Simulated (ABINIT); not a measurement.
# Quasiparticle gap of GaS (P6_3/mmc) in ABINIT, part 2 of 3

How does a plane-wave GW calculation on GaS (P6_3/mmc) run from the first input to the gap?

ABINIT 10.8.3; PBE and many-body steps on it, plane waves. Known limits of the many-body steps: not at the basis limit; no spin-orbit coupling; coarse k mesh.

So far. Step 2 (Ground state): The gap is indirect, with the least direct gap 0.06 eV higher.

## Step 3: Bands along the symmetry lines

Level of this step: DFT, PBE, plane waves, norm-conserving pseudopotentials (ABINIT).

The cheap functional maps the bands first; the places of the edges decide which points the dearer methods must see.

The input, run.abi:

```
acell 3*1.0 Angstrom
rprim 
  3.585000000019 -0.000000000004 0.000000000000
  -1.792500000006 3.104701072586 0.000000000000
  0.000000000000 0.000000000000 15.500000000000
ntypat 2
znucl 31 16
natom 8
typat 1 1 1 1 2 2 2 2
xred 
  0.333333333333 0.666666666667 0.170000000000
  0.666666666667 0.333333333333 0.670000000000
  0.333333333333 0.666666666667 0.330000000000
  0.666666666667 0.333333333333 0.830000000000
  0.333333333333 0.666666666667 0.600000000000
  0.666666666667 0.333333333333 0.100000000000
  0.333333333333 0.666666666667 0.900000000000
  0.666666666667 0.333333333333 0.400000000000
pp_dirpath "pseudos"
pseudos "Ga.upf, S.upf"
ecut 45
iscf -2
irdden 1
kptopt 0
nkpt 30
kpt 
  0.00000000 0.00000000 0.00000000
  0.16666667 0.00000000 0.00000000
  0.33333333 0.00000000 0.00000000
  0.50000000 0.00000000 0.00000000
  0.44444444 0.11111111 0.00000000
  0.38888889 0.22222222 0.00000000
  0.33333333 0.33333333 0.00000000
  0.22222222 0.22222222 0.00000000
  0.11111111 0.11111111 0.00000000
  0.00000000 0.00000000 0.00000000
  0.00000000 0.00000000 0.16666667
  0.00000000 0.00000000 0.33333333
  0.00000000 0.00000000 0.50000000
  0.16666667 0.00000000 0.50000000
  0.33333333 0.00000000 0.50000000
  0.50000000 0.00000000 0.50000000
  0.44444444 0.11111111 0.50000000
  0.38888889 0.22222222 0.50000000
  0.33333333 0.33333333 0.50000000
  0.22222222 0.22222222 0.50000000
  0.11111111 0.11111111 0.50000000
  0.00000000 0.00000000 0.50000000
  0.50000000 0.00000000 0.50000000
  0.50000000 0.00000000 0.33333333
  0.50000000 0.00000000 0.16666667
  0.50000000 0.00000000 0.00000000
  0.33333333 0.33333333 0.50000000
  0.33333333 0.33333333 0.33333333
  0.33333333 0.33333333 0.16666667
  0.33333333 0.33333333 0.00000000
istwfk *1
nband 67
nbdbuf 8
tolwfr 1e-07
nstep 50
prtwf 0
prtvol 0
indata_prefix "in"
outdata_prefix "out"
tmpdata_prefix "tmp"
```

Run with:

```bash
$ OMP_NUM_THREADS=1 mpirun -n 8 abinit run.abi > log
```

Numbers of over 12 decimals in the logs are rounded to 6 here.

The log of the run:

```text
.Version 10.8.3 of ABINIT. v10.8.2 released Aug 2026.

 Symmetries : space group P6_3/m m c (#194); Bravais hP (primitive hexag.)
[... echo of the input left out ...]
== DATASET  1 ==================================================================
-   mpi_nproc: 8, omp_nthreads: 1 (-1 if OMP is not activated)

--- !DatasetInfo
iteration_state: {dtset: 1, }
dimensions: {natom: 8, nkpt: 30, mband: 67, nsppol: 1, nspinor: 1, nspden: 1, mpw: 16842, }
cutoff_energies: {ecut:  45.0, pawecutdg:  -1.0, }
electrons: {nelect:   1.08000000E+02, charge:   0.00000000E+00, occopt:   1.00000000E+00, tsmear:   1.00000000E-02, }

 Real(R)+Recip(G) space primitive vectors, cartesian coordinates (Bohr,Bohr^-1):
 R(1)=  6.7746682  0.0000000  0.0000000  G(1)=  0.1476087  0.0852219  0.0000000
 R(2)= -3.3873341  5.8670347  0.0000000  G(2)=  0.0000000  0.1704439  0.0000000
 R(3)=  0.0000000  0.0000000 29.2907550  G(3)=  0.0000000  0.0000000  0.0341405
 Unit cell volume ucvol=  1.1642259E+03 bohr^3
 Angles (23,13,12)=  9.00000000E+01  9.00000000E+01  1.20000000E+02 degrees

 getcut: wavevector=  0.0000  0.0000  0.0000  ngfft=  45  45 180
         ecut(hartree)=     45.000   => boxcut(ratio)=   2.03503

--- Pseudopotential description ------------------------------------------------
- Ga Generated using ONCVPSP code by D. R. Hamann
- 31.00000  21.00000  171031                  znucl, zion, pspdat
12 -101130 2 -1 1902                          pspcod,pspxc,lmax,lloc,mmax
     nproj     2     2     2
  pspatm : epsatm=   21.85474337
         --- l  ekb(1:nproj) -->
             0    4.962806   -1.220223
             1   -5.679278   -1.350476
             2  -10.596651   -3.839775
 pspatm: atomic psp has been read  and splines computed

- S Generated using ONCVPSP code by D. R. Hamann
- 16.00000   6.00000  220131                  znucl, zion, pspdat
12 -101130 2 -1 1148                          pspcod,pspxc,lmax,lloc,mmax
     nproj     2     2     2
  pspatm : epsatm=    9.04179067
         --- l  ekb(1:nproj) -->
[...]
pspatm: atomic psp has been read  and splines computed

--------------------------------------------------------------------------------

================================================================================
 prteigrs : about to open file out_EIG
 Non-SCF case, kpt    1 (  0.00000  0.00000  0.00000), residuals and eigenvalues=
  5.01E-08  3.46E-08  8.63E-08  4.06E-08  2.31E-08  4.94E-08  1.31E-08  4.58E-08
  1.05E-08  2.63E-08  1.19E-08  2.84E-08  2.05E-08  2.20E-08  1.99E-08  1.32E-08
  6.51E-08  5.71E-08  4.21E-08  6.47E-08  4.25E-08  7.72E-08  4.81E-08  6.76E-08
[...]
-5.1196E+00 -5.1196E+00 -5.1196E+00 -5.1196E+00 -3.3070E+00 -3.3070E+00
 -3.3069E+00 -3.3069E+00 -3.3069E+00 -3.3069E+00 -3.3069E+00 -3.3069E+00
 -3.3053E+00 -3.3053E+00 -3.3049E+00 -3.3047E+00 -3.8441E-01 -3.8438E-01
[...]
3.9947E-01
[...]
4.4734E-01
 Non-SCF case, kpt   30 (  0.33333  0.33333  0.00000), residuals and eigenvalues=
[...]
2.3170E-01  2.5101E-01  2.8270E-01  2.8270E-01  3.2283E-01  3.2283E-01
  3.2904E-01  3.7523E-01  4.0924E-01  4.0925E-01  4.4121E-01  4.4129E-01
  4.4540E-01

--- !ResultsGS
iteration_state: {dtset: 1, }
comment   : Summary of ground state results
lattice_vectors:
- [  6.7746682,  -0.0000000,   0.0000000, ]
- [ -3.3873341,   5.8670347,   0.0000000, ]
- [  0.0000000,   0.0000000,  29.2907550, ]
lattice_lengths: [   6.77467,    6.77467,   29.29075, ]
lattice_angles: [ 90.000,  90.000, 120.000, ] # degrees, (23, 13, 12)
lattice_volume:   1.1642259E+03
convergence: {deltae:  0.000E+00, res2:  0.000E+00, residm:  9.990E-08, diffor:  0.000E+00, }
etotal    :  -1.03744528E+03
entropy   :   0.00000000E+00
fermie    :   1.66427223E-01
cartesian_stress_tensor: null
pressure_GPa: null
xred      :
- [  3.3333E-01,   6.6667E-01,   1.7000E-01, Ga]
- [  6.6667E-01,   3.3333E-01,   6.7000E-01, Ga]
- [  3.3333E-01,   6.6667E-01,   3.3000E-01, Ga]
- [  6.6667E-01,   3.3333E-01,   8.3000E-01, Ga]
- [  3.3333E-01,   6.6667E-01,   6.0000E-01,  S]
- [  6.6667E-01,   3.3333E-01,   1.0000E-01,  S]
- [  3.3333E-01,   6.6667E-01,   9.0000E-01,  S]
- [  6.6667E-01,   3.3333E-01,   4.0000E-01,  S]
cartesian_forces: null
force_length_stats: {min: null, max: null, mean: null, }

 Integrated electronic density in atomic spheres:
 ------------------------------------------------
 Atom  Sphere_radius  Integrated_density
[...]
================================================================================

 ----iterations are completed or convergence reached----

 Mean square residual over all n,k,spin=   49.389E-09; max=  99.902E-09
 reduced coordinates (array xred) for    8 atoms
[...]
cartesian coordinates (angstrom) at end:
    1      2.33e-12     2.069801     2.635000
    2      1.792500     1.034900    10.385000
    3      2.33e-12     2.069801     5.115000
[...]
7      2.33e-12     2.069801    13.950000
    8      1.792500     1.034900     6.200000
 length scales=  1.889726125908  1.889726125908  1.889726125908 bohr
              =  1.000000000000  1.000000000000  1.000000000000 angstroms
 prteigrs : about to open file out_EIG
 Eigenvalues (hartree) for nkpt=  30  k points:
 kpt#   1, nband= 67, wtk=  1.00000, kpt=  0.0000  0.0000  0.0000 (reduced coord)
[...]
kpt#   2, nband= 67, wtk=  1.00000, kpt=  0.1667  0.0000  0.0000 (reduced coord)
[...]
kpt#   3, nband= 67, wtk=  1.00000, kpt=  0.3333  0.0000  0.0000 (reduced coord)
[...]
kpt#  29, nband= 67, wtk=  1.00000, kpt=  0.3333  0.3333  0.1667 (reduced coord)
[...]
0.44244    0.44253    0.44734
 kpt#  30, nband= 67, wtk=  1.00000, kpt=  0.3333  0.3333  0.0000 (reduced coord)
[...]
0.05501    0.05501    0.07947    0.07947    0.09457    0.09457    0.23170    0.25101
   0.28270    0.28270    0.32283    0.32283    0.32904    0.37523    0.40924    0.40925
   0.44121    0.44129    0.44540

== END DATASET(S) ==============================================================
================================================================================

 -outvars: echo values of variables after computation  --------
            nband          67
             nkpt          30
          spgroup         194
 [... the other variables as echoed above ...]

 Calculation completed.
```

Elapsed: 1.9 min, on 8 MPI ranks of Arm Neoverse V2, shared host; peak memory 1.4 GiB; 16 min of CPU time.

This step gave:

```yaml
gap: 1.581 eV
k_of_the_valence_top: 0, 0, 0
k_of_the_conduction_bottom: 0.5, 0, 0
least_direct_gap: 1.643 eV
```

The gap is 1.581 eV, as in the run before at this level.

The electronic bands at the labelled points (eV, zero at the top of the highest filled band):

```tsv
point	band 51	band 52	band 53	band 54	band 55	band 56	band 57	band 58
Γ	-1.45	-1.43	-1.43	0.00	1.64	2.34	2.84	3.05
M	-2.58	-2.37	-2.19	-1.64	1.58	1.68	2.07	2.36
K	-2.37	-2.37	-1.96	-1.96	1.78	2.30	3.16	3.16
Γ	-1.45	-1.43	-1.43	0.00	1.64	2.34	2.84	3.05
A	-1.46	-1.46	-0.73	-0.73	2.08	2.08	2.93	2.93
L	-2.58	-2.58	-1.91	-1.91	1.79	1.79	2.04	2.04
H	-2.55	-2.55	-1.84	-1.84	2.00	2.00	3.06	3.06
A	-1.46	-1.46	-0.73	-0.73	2.08	2.08	2.93	2.93
jump to L	-2.58	-2.58	-1.91	-1.91	1.79	1.79	2.04	2.04
M	-2.58	-2.37	-2.19	-1.64	1.58	1.68	2.07	2.36
jump to H	-2.55	-2.55	-1.84	-1.84	2.00	2.00	3.06	3.06
K	-2.37	-2.37	-1.96	-1.96	1.78	2.30	3.16	3.16
```

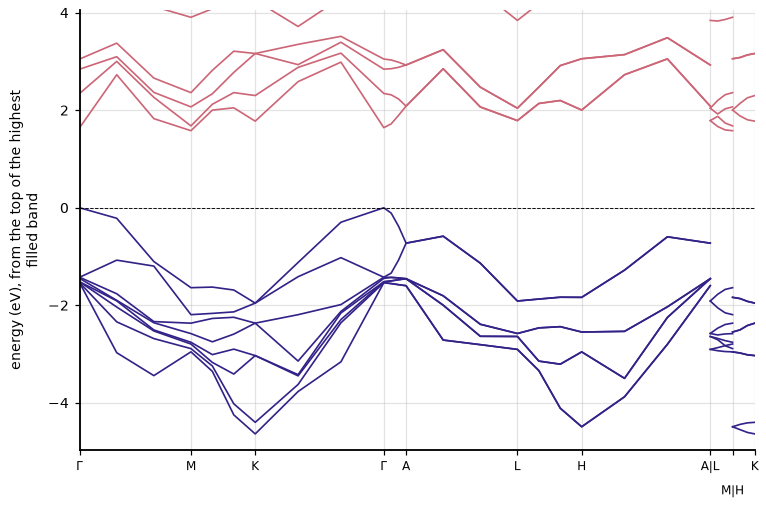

Electronic bands along the path; lines of filled and empty bands in two colours.

## Step 4: Empty states on the mesh, 3×3×1 mesh, 498 bands

The sums over transitions need many empty states on a uniform mesh; this step solves for them.

The input, run.abi:

```
acell 3*1.0 Angstrom
rprim 
  3.585000000019 -0.000000000004 0.000000000000
  -1.792500000006 3.104701072586 0.000000000000
  0.000000000000 0.000000000000 15.500000000000
ntypat 2
znucl 31 16
natom 8
typat 1 1 1 1 2 2 2 2
xred 
  0.333333333333 0.666666666667 0.170000000000
  0.666666666667 0.333333333333 0.670000000000
  0.333333333333 0.666666666667 0.330000000000
  0.666666666667 0.333333333333 0.830000000000
  0.333333333333 0.666666666667 0.600000000000
  0.666666666667 0.333333333333 0.100000000000
  0.333333333333 0.666666666667 0.900000000000
  0.666666666667 0.333333333333 0.400000000000
pp_dirpath "pseudos"
pseudos "Ga.upf, S.upf"
ecut 45
ngkpt 3 3 1
nshiftk 1
shiftk 0 0 0
kptopt 1
chksymbreak 0
iscf -2
irdden 1
istwfk *1
nband 498
nbdbuf 44
tolwfr 1e-09
nstep 60
prtvol 0
indata_prefix "in"
outdata_prefix "out"
tmpdata_prefix "tmp"
```

Run with:

```bash
$ OMP_NUM_THREADS=2 mpirun -n 3 abinit run.abi > log
```

The log of the run:

```text
.Version 10.8.3 of ABINIT. v10.8.2 released Aug 2026.

 Symmetries : space group P6_3/m m c (#194); Bravais hP (primitive hexag.)
[... echo of the input left out ...]
== DATASET  1 ==================================================================
-   mpi_nproc: 3, omp_nthreads: 2 (-1 if OMP is not activated)

--- !DatasetInfo
iteration_state: {dtset: 1, }
dimensions: {natom: 8, nkpt: 3, mband: 498, nsppol: 1, nspinor: 1, nspden: 1, mpw: 16842, }
cutoff_energies: {ecut:  45.0, pawecutdg:  -1.0, }
electrons: {nelect:   1.08000000E+02, charge:   0.00000000E+00, occopt:   1.00000000E+00, tsmear:   1.00000000E-02, }

 Real(R)+Recip(G) space primitive vectors, cartesian coordinates (Bohr,Bohr^-1):
 R(1)=  6.7746682  0.0000000  0.0000000  G(1)=  0.1476087  0.0852219  0.0000000
 R(2)= -3.3873341  5.8670347  0.0000000  G(2)=  0.0000000  0.1704439  0.0000000
 R(3)=  0.0000000  0.0000000 29.2907550  G(3)=  0.0000000  0.0000000  0.0341405
 Unit cell volume ucvol=  1.1642259E+03 bohr^3
 Angles (23,13,12)=  9.00000000E+01  9.00000000E+01  1.20000000E+02 degrees

 getcut: wavevector=  0.0000  0.0000  0.0000  ngfft=  45  45 180
         ecut(hartree)=     45.000   => boxcut(ratio)=   2.03503

--- Pseudopotential description ------------------------------------------------
- Ga Generated using ONCVPSP code by D. R. Hamann
- 31.00000  21.00000  171031                  znucl, zion, pspdat
12 -101130 2 -1 1902                          pspcod,pspxc,lmax,lloc,mmax
     nproj     2     2     2
  pspatm : epsatm=   21.85474337
         --- l  ekb(1:nproj) -->
             0    4.962806   -1.220223
             1   -5.679278   -1.350476
             2  -10.596651   -3.839775
 pspatm: atomic psp has been read  and splines computed

- S Generated using ONCVPSP code by D. R. Hamann
- 16.00000   6.00000  220131                  znucl, zion, pspdat
12 -101130 2 -1 1148                          pspcod,pspxc,lmax,lloc,mmax
     nproj     2     2     2
  pspatm : epsatm=    9.04179067
         --- l  ekb(1:nproj) -->
[...]
pspatm: atomic psp has been read  and splines computed

--------------------------------------------------------------------------------

================================================================================
 prteigrs : about to open file out_EIG
 Non-SCF case, kpt    1 (  0.00000  0.00000  0.00000), residuals and eigenvalues=
  2.30E-10  2.23E-10  2.42E-10  1.92E-10  1.54E-10  1.40E-10  1.71E-10  1.55E-10
  1.55E-10  1.96E-10  2.30E-10  1.73E-10  1.75E-10  1.83E-10  1.26E-10  1.41E-10
  4.59E-10  3.55E-10  2.82E-10  2.53E-10  2.77E-10  3.65E-10  4.25E-10  3.55E-10
[...]
8.28E-04  3.34E-04
 -5.1196E+00 -5.1196E+00 -5.1196E+00 -5.1196E+00 -3.3070E+00 -3.3070E+00
 -3.3069E+00 -3.3069E+00 -3.3069E+00 -3.3069E+00 -3.3069E+00 -3.3069E+00
 -3.3053E+00 -3.3053E+00 -3.3049E+00 -3.3047E+00 -3.8441E-01 -3.8438E-01
[...]
3.8709E+00  3.8710E+00  3.8748E+00  3.8784E+00  3.8784E+00  3.8787E+00
  3.8788E+00  3.8858E+00  3.8969E+00  3.9056E+00  3.9077E+00  3.9414E+00
 prteigrs : prtvol=0 or 1, do not print more k-points.

--- !ResultsGS
iteration_state: {dtset: 1, }
comment   : Summary of ground state results
lattice_vectors:
- [  6.7746682,  -0.0000000,   0.0000000, ]
- [ -3.3873341,   5.8670347,   0.0000000, ]
- [  0.0000000,   0.0000000,  29.2907550, ]
lattice_lengths: [   6.77467,    6.77467,   29.29075, ]
lattice_angles: [ 90.000,  90.000, 120.000, ] # degrees, (23, 13, 12)
lattice_volume:   1.1642259E+03
convergence: {deltae:  0.000E+00, res2:  0.000E+00, residm:  9.919E-10, diffor:  0.000E+00, }
etotal    :  -1.03744528E+03
entropy   :   0.00000000E+00
fermie    :   1.66427223E-01
cartesian_stress_tensor: null
pressure_GPa: null
xred      :
- [  3.3333E-01,   6.6667E-01,   1.7000E-01, Ga]
- [  6.6667E-01,   3.3333E-01,   6.7000E-01, Ga]
- [  3.3333E-01,   6.6667E-01,   3.3000E-01, Ga]
- [  6.6667E-01,   3.3333E-01,   8.3000E-01, Ga]
- [  3.3333E-01,   6.6667E-01,   6.0000E-01,  S]
- [  6.6667E-01,   3.3333E-01,   1.0000E-01,  S]
- [  3.3333E-01,   6.6667E-01,   9.0000E-01,  S]
- [  6.6667E-01,   3.3333E-01,   4.0000E-01,  S]
cartesian_forces: null
force_length_stats: {min: null, max: null, mean: null, }

 Integrated electronic density in atomic spheres:
 ------------------------------------------------
 Atom  Sphere_radius  Integrated_density
[...]
================================================================================

 ----iterations are completed or convergence reached----

 Mean square residual over all n,k,spin=   30.964E-11; max=  99.193E-11
 reduced coordinates (array xred) for    8 atoms
[...]
0.333333333333      0.666666666667      0.900000000000
       0.666666666667      0.333333333333      0.400000000000

 cartesian coordinates (angstrom) at end:
    1      2.33e-12     2.069801     2.635000
    2      1.792500     1.034900    10.385000
    3      2.33e-12     2.069801     5.115000
[...]
7      2.33e-12     2.069801    13.950000
    8      1.792500     1.034900     6.200000
 length scales=  1.889726125908  1.889726125908  1.889726125908 bohr
              =  1.000000000000  1.000000000000  1.000000000000 angstroms
 prteigrs : about to open file out_EIG
 Eigenvalues (hartree) for nkpt=   3  k points:
 kpt#   1, nband=498, wtk=  0.11111, kpt=  0.0000  0.0000  0.0000 (reduced coord)
[...]
3.82167    3.82167    3.83188    3.84003    3.84913    3.85009    3.87095    3.87100
   3.87476    3.87836    3.87840    3.87874    3.87883    3.88582    3.89686    3.90562
   3.90774    3.94141
 prteigrs : prtvol=0 or 1, do not print more k-points.

== END DATASET(S) ==============================================================
================================================================================

 -outvars: echo values of variables after computation  --------
            nband         498
             nkpt           3
          spgroup         194
 [... the other variables as echoed above ...]

 Calculation completed.
```

Run time: 6.1 min. Hardware: 3 MPI ranks; peak memory 0.95 GiB.

This step gave:

```
gap                                                           : 1.643 eV
k of the valence top                                          : 0, 0, 0
k of the conduction bottom                                    : 0, 0, 0
least direct gap                                              : 1.643 eV
k points computed                                             : 3
lowest point of the top converged band, above the valence top : 91.8931 eV
```

On this mesh the gap is 1.643 eV. The earlier step found 1.581 eV, so this mesh misses an edge.

## Step 5: Screening, 3×3×1 mesh, 454 bands, screening to 149.7 eV

The RPA dielectric matrix is built and inverted for each q.

This step: RPA screening on PBE, plane waves, norm-conserving pseudopotentials.

run.abi, as its differences from that of step 4:

```diff
@@ -26,10 +26,11 @@
 chksymbreak 0
-iscf -2
-irdden 1
 istwfk *1
-nband 498
-nbdbuf 44
-tolwfr 1e-09
-nstep 60
-prtvol 0
+occopt 1
+irdwfk 1
+optdriver 3
+nband 454
+ecuteps 5.5
+inclvkb 2
+awtr 1
+symchi 1
 indata_prefix "in"
```

Run with:

```bash
$ OMP_NUM_THREADS=1 mpirun -n 8 abinit run.abi > log
```

The log of the run:

```text
.Version 10.8.3 of ABINIT. v10.8.2 released Aug 2026.

 Symmetries : space group P6_3/m m c (#194); Bravais hP (primitive hexag.)
[... echo of the input left out ...]
== DATASET  1 ==================================================================
-   mpi_nproc: 8, omp_nthreads: 1 (-1 if OMP is not activated)

--- !DatasetInfo
iteration_state: {dtset: 1, }
dimensions: {natom: 8, nkpt: 3, mband: 454, nsppol: 1, nspinor: 1, nspden: 1, mpw: 16842, }
cutoff_energies: {ecut:  45.0, pawecutdg:  -1.0, }
electrons: {nelect:   1.08000000E+02, charge:   0.00000000E+00, occopt:   1.00000000E+00, tsmear:   1.00000000E-02, }

 SCREENING: Calculation of the susceptibility and dielectric matrices

 Based on a program developped by R.W. Godby, V. Olevano, G. Onida, and L. Reining.
 Incorporated in ABINIT by V. Olevano, G.-M. Rignanese, and M. Torrent.
.Using double precision arithmetic ; gwpc =  8

[... cell and pseudopotentials left out ...]
--------------------------------------------------------------------------------

 ==== K-mesh for the wavefunctions ====
 Number of points in the irreducible wedge :     3
[... list of points left out ...]
 Together with 24 symmetry operations and time-reversal symmetry
 yields     9 points in the full Brillouin Zone.

 ==== Q-mesh for the screening function ====
 Number of points in the irreducible wedge :     3
[... list of points left out ...]
 Together with 24 symmetry operations and time-reversal symmetry
 yields     9 points in the full Brillouin Zone.

 setmesh: FFT mesh size selected  =    24x   24x  120
          total number of points  =        69120

 vcoul_init : cutoff-mode = AUXILIARY_FUNCTION
 q-points for optical limit:   1
     1)      0.000010    0.000020    0.000030

- screening: taking advantage of time-reversal symmetry
- Maximum band index for partially occupied states nbvw = 54
- Remaining bands to be divided among processors   nbcw = 400
- Number of bands treated by each node ~50

 Number of electrons calculated from density =  108.0000; Expected =  108.0000
 average of density, n =  0.092766
 r_s =    1.3704
 omega_plasma =   29.3798 [eV]

 calculating chi0 at frequencies [eV] :
  1    0.000000E+00    0.000000E+00
  2    0.000000E+00    2.937980E+01

--------------------------------------------------------------------------------
  q-point number  1        q = ( 0.000000, 0.000000, 0.000000) [r.l.u.]
--------------------------------------------------------------------------------
[... chi0 elements left out ...]
 For q-point:  0.000010 0.000020 0.000030
  dielectric constant =   9.6552
  dielectric constant without local fields =  11.0650

  Average fulfillment of the sum rule on Im[epsilon] for q-point    1 :     52.10  [%]
[... wings left out ...]
  q-point number  2        q = ( 0.333333, 0.000000, 0.000000) [r.l.u.]
--------------------------------------------------------------------------------
[... chi0 elements left out ...]
  Average fulfillment of the sum rule on Im[epsilon] for q-point    2 :     50.29  [%]

 [... 1 further q-points ...]
```

Run time: 3.7 min. Hardware: 8 MPI ranks; peak memory 5.4 GiB; 30 min of CPU time.

This step gave:

- ε∞ with local fields, on this mesh, along the program's q direction: 9.655
- the same without local fields: 11.06
- plasma frequency: 29.38 eV
- plane waves in the screening matrix: 739

Local fields lower ε∞ by 13 %. On a Γ-centred mesh this coarse the value itself is usually too large, while a short band sum pulls it down.

(Continued in part 3 of 3.)

[Paths, hosts, dates, memory and timing lines, banners, echoed tables and standing remarks are left out of the program output.]

[Logs are printed without paths, hosts, clocks, repeated set-up lines and the standing remarks that a program may print on its own settings, such as how far it seeks lower states.]

[Runs of the session that timed out or met a known fault of the program may be left out.]

[Hosts, paths, dates, database ids (printed as entryN), source tags and the programs' standing remarks are cut or masked in the printed files.]

[G0W0 gaps are taken among the corrected bands and points alone; a level outside them can change the order at an edge.]

[Where the unnamed code stands beside ABINIT at settings called matched, ABINIT's density can come from a denser mesh and the files from another edition; pairs whose starting gaps differed by over 0.03 eV were left out, so agreement reads better than it is.]
